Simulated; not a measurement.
# Si₂P+ (triplet): wave-function methods side by side, cc-pVDZ

How much of the correlation energy of Si₂P+ (triplet) does each wave-function method recover here?

Method: cc-pVDZ, core rule «outside noble gas», up to 15 orbitals frozen; program: unnamed code, Gaussian basis.

The runs, in order: UHF; CCSD(T) on ROHF; CCSD(T) on UHF; BCCD(T) on ROHF; CISD as a restricted active space (open shells left free, so some higher excitations enter); CCSDT(Q) on ROHF; CCSDT(Q) on UHF; CASSCF and MRCISD+Q, 10 electrons in 11 orbitals; CASSCF and NEVPT2, 10 electrons in 11 orbitals.

31 further runs of the same task are left out: 2 for a known fault of the program, 16 that didn't finish, 13 set aside as unsound or not needed. Runs told in other sessions of the task aren't counted.

### 1 What is computed

The geometry is a PBE0/def2-TZVP stationary point (not a proven minimum) of the parent state, kept for this charge and spin.

3 atoms, charge 1, spin multiplicity 3.

Atoms are counted from 1 here; the program's logs count them from 0.

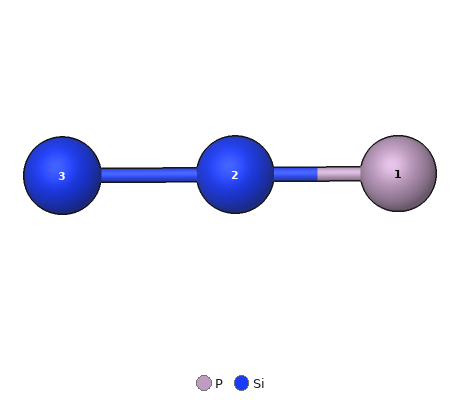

The structure; phosphorus pink, silicon blue; atoms are numbered from 1 in the order of the file.

In the tables R marks a restricted open-shell determinant and U an unrestricted one; 'valence' is the active space of 10 electrons in 11 orbitals; energies count from the table's Hartree-Fock row.

### 2 UHF

Contents of in.yaml:

```yaml
crystal:
  periodic: [false, false, false]
  atoms:
    - {symbol: P, position_ang: [0.000000, 0.000000, -2.143900]}
    - {symbol: Si, position_ang: [0.000000, 0.000000, -0.041700]}
    - {symbol: Si, position_ang: [0.000000, 0.000000, 2.185600]}
basis:
  gaussian: {orbitals: cc-pVDZ}
total_charge: 1
magnetization: {spin_polarized: true, initial_magnetization: 2}
hamiltonian: {xc: hf}
output: {orbitals: {seedname: orbitals}}
```

On the command line:

```sh
dft run in.yaml --threads 1 --pin off --events-out ev --progress --plain --max-ram 2393MiB
```

Standard output (excerpt; [...] marks lines left out):

```text
Functional definition: HF
  name "HF"
  cite "Fock, Z. Phys. 61, 126 (1930) doi:10.1007/BF01340294"
  parent pbe
[...]
562 factors; integrals over basis functions are off by at most 7.5e-4 eV
[...]
mean field -24986.38027493 eV, -918.2325387267 hartree, gradient 1.2e-6 eV, S^2 2.716073; 15 other end points of the search recorded, 0 dependent functions left out
reference -24986.38027493 eV, -918.2325387267 hartree; 22, 20 occupied and 32, 34 virtual orbitals, 562 factors
Total energy: -24986.38027493 eV, -918.2325387267 hartree
```

It took 8.5 s on 1 thread of Arm Neoverse V1, shared host.

From the report: ⟨S²⟩ of the determinant 2.716 (pure triplet: 2.00). The determinant of HF (⟨S²⟩ 2.72) is far from a pure spin state, so its energy mixes those of several spin states; that is harmless only where they are near-degenerate.

### 3 CCSD(T) on ROHF

Edit in.yaml of step 2 so:

```diff
@@ -9,4 +9,3 @@
 total_charge: 1
-magnetization: {spin_polarized: true, initial_magnetization: 2}
-hamiltonian: {xc: hf}
-output: {orbitals: {seedname: orbitals}}
+magnetization: {spin_polarized: false, initial_magnetization: 2}
+correlation: {method: ccsd_t, electrons: outside_noble_gas}
```

The command is unchanged.

Standard output (excerpt; [...] marks lines left out):

```text
Functional definition: HF
  name "HF"
  cite "Fock, Z. Phys. 61, 126 (1930) doi:10.1007/BF01340294"
  parent pbe
[...]
562 factors; integrals over basis functions are off by at most 7.5e-4 eV
[...]
mean field -24985.70318423 eV, -918.2076561025 hartree, gradient 1.7e-6 eV, S^2 2.000000; 21 other end points of the search recorded, 0 dependent functions left out
[...]
determinant -24985.70318423 eV, -918.2076561025 hartree, with singles and doubles -24993.18999786 eV, -918.4827914287 hartree
determinant -24985.34122441 eV, -918.1943543244 hartree, with singles and doubles -24992.82977419 eV, -918.4695534531 hartree
determinant -24985.29957124 eV, -918.1928235986 hartree, with singles and doubles -24992.82398690 eV, -918.4693407741 hartree
determinant -24985.20504675 eV, -918.1893498878 hartree, with singles and doubles -24992.86053105 eV, -918.4706837467 hartree
[...]
determinant -24985.20504675 eV, -918.1893498878 hartree, with singles and doubles -24992.86446139 eV, -918.4708281842 hartree
[...]
determinant -24985.60206760 eV, -918.2039401348 hartree, with singles and doubles -24993.17645810 eV, -918.4822938516 hartree
determinant -24985.60206760 eV, -918.2039401348 hartree, with singles and doubles -24993.18036784 eV, -918.4824375321 hartree
unrestricted determinant -24986.38027493 eV, -918.2325387267 hartree, S^2 2.7161
15 core orbitals not correlated: weight in the atoms' cores, before any rotation towards them, 1.000 or more for the frozen orbitals, at most 0.000 for the correlated occupied ones
reference -24985.70318423 eV, -918.2076561025 hartree; 7, 5 occupied and 32, 34 virtual orbitals, 562 factors
second order -6.21345186 eV of doubles, -0.10213073 eV of singles
cycle   1  -7.49085607 eV  change   -2.6e-6 eV  update   3.4e-6
perturbative correction -0.47612156 eV, -0.0174971445 hartree
Total energy: -24993.67016185 eV, -918.5004371300 hartree
```

It took 43 s on 1 thread of Arm Neoverse V1, shared host.

From the report: correlation -7.9670 eV; T1 0.037; largest double amplitude 0.14.

### 4 CCSD(T) on UHF

Edit in.yaml of step 3 so:

```diff
@@ -9,3 +9,3 @@
 total_charge: 1
-magnetization: {spin_polarized: false, initial_magnetization: 2}
+magnetization: {spin_polarized: true, initial_magnetization: 2}
 correlation: {method: ccsd_t, electrons: outside_noble_gas}
```

The command is unchanged.

Standard output (excerpt; [...] marks lines left out):

```text
Functional definition: HF
  name "HF"
  cite "Fock, Z. Phys. 61, 126 (1930) doi:10.1007/BF01340294"
  parent pbe
[...]
562 factors; integrals over basis functions are off by at most 7.5e-4 eV
[...]
mean field -24986.38027493 eV, -918.2325387267 hartree, gradient 2.5e-6 eV, S^2 2.716073; 26 other end points of the search recorded, 0 dependent functions left out
determinant -24986.38027493 eV, -918.2325387267 hartree, with singles and doubles -24993.14982460 eV, -918.4813150885 hartree
determinant -24986.25061528 eV, -918.2277738224 hartree, with singles and doubles -24993.06193314 eV, -918.4780851372 hartree
determinant -24985.91746723 eV, -918.2155308576 hartree, with singles and doubles -24992.88108839 eV, -918.4714392150 hartree
determinant -24985.34208457 eV, -918.1943859348 hartree, with singles and doubles -24992.15788204 eV, -918.4448618720 hartree
[...]
determinant -24986.25061528 eV, -918.2277738224 hartree, with singles and doubles -24993.12932061 eV, -918.4805615810 hartree
determinant -24985.91746723 eV, -918.2155308576 hartree, with singles and doubles -24992.89852111 eV, -918.4720798556 hartree
determinant -24985.87595583 eV, -918.2140053419 hartree, with singles and doubles -24993.19146038 eV, -918.4828451755 hartree
determinant -24985.87595583 eV, -918.2140053419 hartree, with singles and doubles -24993.19625291 eV, -918.4830212976 hartree
15 core orbitals not correlated: weight in the atoms' cores, before any rotation towards them, 1.000 or more for the frozen orbitals, at most 0.000 for the correlated occupied ones
reference -24986.38027493 eV, -918.2325387267 hartree; 7, 5 occupied and 32, 34 virtual orbitals, 562 factors
second order -5.31028757 eV of doubles, -0.00000000 eV of singles
cycle   1  -6.81698777 eV  change   -3.7e-8 eV  update   4.2e-6
perturbative correction -0.40524382 eV, -0.0148924358 hartree
Total energy: -24993.60250652 eV, -918.4979508423 hartree
```

Run time: 47 s. Hardware: 1 thread of Arm Neoverse V1, shared host.

From the report: ⟨S²⟩ of the determinant 2.716 (pure triplet: 2.00); correlation -7.2222 eV; T1 0.066; largest double amplitude 0.11. The determinant of CCSD(T) (⟨S²⟩ 2.72) is far from a pure spin state, so its energy mixes those of several spin states; high orders of coupled cluster remove much of that, low ones don't.

### 5 BCCD(T) on ROHF

Edit in.yaml of step 4 so:

```diff
@@ -9,3 +9,3 @@
 total_charge: 1
-magnetization: {spin_polarized: true, initial_magnetization: 2}
-correlation: {method: ccsd_t, electrons: outside_noble_gas}
+magnetization: {spin_polarized: false, initial_magnetization: 2}
+correlation: {method: bccd_t, electrons: outside_noble_gas}
```

The command is unchanged.

Standard output (excerpt; [...] marks lines left out):

```text
Functional definition: HF
  name "HF"
  cite "Fock, Z. Phys. 61, 126 (1930) doi:10.1007/BF01340294"
  parent pbe
[...]
562 factors; integrals over basis functions are off by at most 7.5e-4 eV
[...]
mean field -24985.70318423 eV, -918.2076561025 hartree, gradient 1.7e-6 eV, S^2 2.000000; 21 other end points of the search recorded, 0 dependent functions left out
[...]
determinant -24985.70318423 eV, -918.2076561025 hartree, with singles and doubles -24993.18999786 eV, -918.4827914287 hartree
determinant -24985.34122441 eV, -918.1943543244 hartree, with singles and doubles -24992.82977419 eV, -918.4695534531 hartree
determinant -24985.29957124 eV, -918.1928235986 hartree, with singles and doubles -24992.82398690 eV, -918.4693407741 hartree
determinant -24985.20504675 eV, -918.1893498878 hartree, with singles and doubles -24992.86053105 eV, -918.4706837467 hartree
[...]
determinant -24985.20504675 eV, -918.1893498878 hartree, with singles and doubles -24992.86446139 eV, -918.4708281842 hartree
[...]
determinant -24985.60206760 eV, -918.2039401348 hartree, with singles and doubles -24993.17645810 eV, -918.4822938516 hartree
determinant -24985.60206760 eV, -918.2039401348 hartree, with singles and doubles -24993.18036784 eV, -918.4824375321 hartree
unrestricted determinant -24986.38027493 eV, -918.2325387267 hartree, S^2 2.7161
15 core orbitals not correlated: weight in the atoms' cores, before any rotation towards them, 1.000 or more for the frozen orbitals, at most 0.000 for the correlated occupied ones
reference -24985.70318423 eV, -918.2076561025 hartree; 7, 5 occupied and 32, 34 virtual orbitals, 562 factors
second order -6.21345186 eV of doubles, -0.10213073 eV of singles
cycle   1  -7.45909884 eV  change    3.2e-2 eV  update   2.5e-2
[...]
cycle  16  -7.46734478 eV  change    1.6e-6 eV  update   5.4e-6
perturbative correction -0.49617374 eV, -0.0182340486 hartree
Total energy: -24993.66670275 eV, -918.5003100102 hartree
```

It took 41 s on 1 thread of Arm Neoverse V1, shared host.

From the report: correlation -7.9635 eV; largest double amplitude 0.14.

### 6 CISD as a restricted active space (open shells left free, so some higher excitations enter)

Edit in.yaml of step 5 so:

```diff
@@ -10,2 +10,2 @@
 magnetization: {spin_polarized: false, initial_magnetization: 2}
-correlation: {method: bccd_t, electrons: outside_noble_gas}
+correlation: {active_space: {ras: {orbitals: [5, 2, 32], electrons: 12, max_holes: 2, max_particles: 2}, fixed_orbitals: true}}
```

Launched as before.

Standard output (excerpt; [...] marks lines left out):

```text
Functional definition: HF
  name "HF"
  cite "Fock, Z. Phys. 61, 126 (1930) doi:10.1007/BF01340294"
  parent pbe
[...]
562 factors; integrals over basis functions are off by at most 7.5e-4 eV
[...]
mean field -24985.70318423 eV, -918.2076561025 hartree, gradient 1.7e-6 eV, S^2 2.000000; 16 other end points of the search recorded, 0 dependent functions left out
reference -24985.70318423 eV, -918.2076561025 hartree; 22, 20 occupied and 32, 34 virtual orbitals, 562 factors
state -24992.25682870 eV, -918.4484980947 hartree
Total energy: -24992.25682870 eV, -918.4484980947 hartree
```

It took 12 s on 1 thread of Arm Neoverse V1, shared host.

From the report: 63,017 determinants.

### 7 CCSDT(Q) on ROHF

Edit in.yaml of step 6 so:

```diff
@@ -10,2 +10,2 @@
 magnetization: {spin_polarized: false, initial_magnetization: 2}
-correlation: {active_space: {ras: {orbitals: [5, 2, 32], electrons: 12, max_holes: 2, max_particles: 2}, fixed_orbitals: true}}
+correlation: {method: ccsdt_q, electrons: outside_noble_gas}
```

The command is unchanged.

Standard output (excerpt; [...] marks lines left out):

```text
Functional definition: HF
  name "HF"
  cite "Fock, Z. Phys. 61, 126 (1930) doi:10.1007/BF01340294"
  parent pbe
[...]
998 factors; integrals over basis functions are off by at most 1.8e-7 eV
[...]
mean field -24985.70323132 eV, -918.2076578329 hartree, gradient 3.2e-6 eV, S^2 2.000000; 21 other end points of the search recorded, 0 dependent functions left out
[...]
determinant -24985.70323132 eV, -918.2076578329 hartree, with singles and doubles -24993.19005643 eV, -918.4827935809 hartree
determinant -24985.34127031 eV, -918.1943560114 hartree, with singles and doubles -24992.82983150 eV, -918.4695555593 hartree
determinant -24985.29961008 eV, -918.1928250262 hartree, with singles and doubles -24992.82404598 eV, -918.4693429451 hartree
determinant -24985.20508774 eV, -918.1893513941 hartree, with singles and doubles -24992.86058908 eV, -918.4706858794 hartree
[...]
determinant -24985.20508774 eV, -918.1893513941 hartree, with singles and doubles -24992.86451868 eV, -918.4708302894 hartree
[...]
determinant -24985.60211318 eV, -918.2039418101 hartree, with singles and doubles -24993.17651740 eV, -918.4822960310 hartree
determinant -24985.60211318 eV, -918.2039418101 hartree, with singles and doubles -24993.18042701 eV, -918.4824397064 hartree
unrestricted determinant -24986.38032242 eV, -918.2325404722 hartree, S^2 2.7161
15 core orbitals not correlated: weight in the atoms' cores, before any rotation towards them, 1.000 or more for the frozen orbitals, at most 0.000 for the correlated occupied ones
reference -24985.70323132 eV, -918.2076578329 hartree; 7, 5 occupied and 32, 34 virtual orbitals, 998 factors
second order -6.21347710 eV of doubles, -0.10213062 eV of singles
cycle   1  -6.99460934 eV  change   -6.8e-1 eV  update   1.4e-1
[...]
cycle  40  -8.12095445 eV  change   -2.1e-8 eV  update   3.5e-7
perturbative correction -0.13223079 eV, -0.0048593918 hartree
Total energy: -24993.95641656 eV, -918.5109567963 hartree
```

Wall time 1.8 min (1 thread of Arm Neoverse V1, shared host); peak memory 0.61 GiB.

From the report: correlation -8.2532 eV; T1 0.044; largest double amplitude 0.49.

(Continued in part 2 of 2.)
